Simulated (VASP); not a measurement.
# Atoms in CrB₄

CrB₄ in the orthorhombic space group Immm; a = 2.807 Å, b = 4.679 Å and c = 5.442 Å. This is the relaxed structure, by PBEsol with D3(BJ) dispersion in VASP.

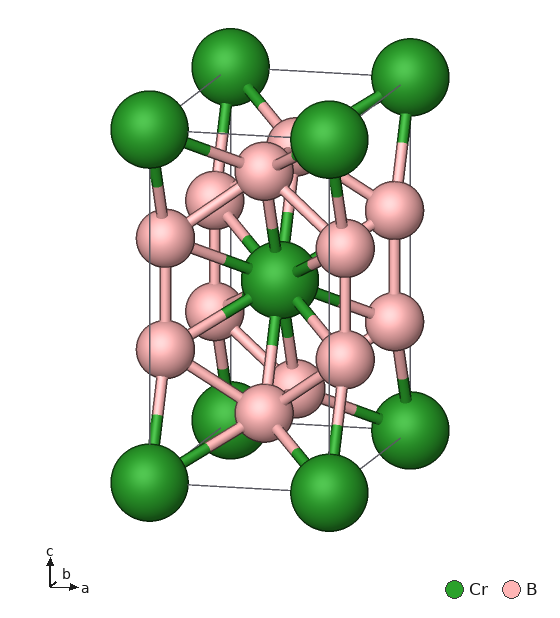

An atom on a face belongs half to this cell, one on an edge a quarter and one at a corner an eighth, since the neighbouring cells share it. That gives:

| element | place | drawn | share of each | atoms |
| --- | --- | --- | --- | --- |
| Cr | at a corner | 8 | 1/8 | 1 |
| Cr | inside | 1 | 1 | 1 |
| B | on a face | 8 | 1/2 | 4 |
| B | inside | 4 | 1 | 4 |

So the cell holds 2 Cr and 8 B, which is two formula units of CrB₄.

Its volume is 71.48 Å³ and the atoms in it weigh 190.47 u, so the density is 190.47 × 1.6605 / 71.48 = 4.42 g/cm³.

The relaxed cell's volume is 4.4 % smaller than the measured one.

The run (VASP, cell relaxation, PBEsol+D3(BJ), spin-polarised, CrB4, 5 atoms, k-mesh 9×9×9, cutoff 520 eV) took 4 min on 2 MPI ranks of Intel Xeon 6975P-C (Granite Rapids), shared host.
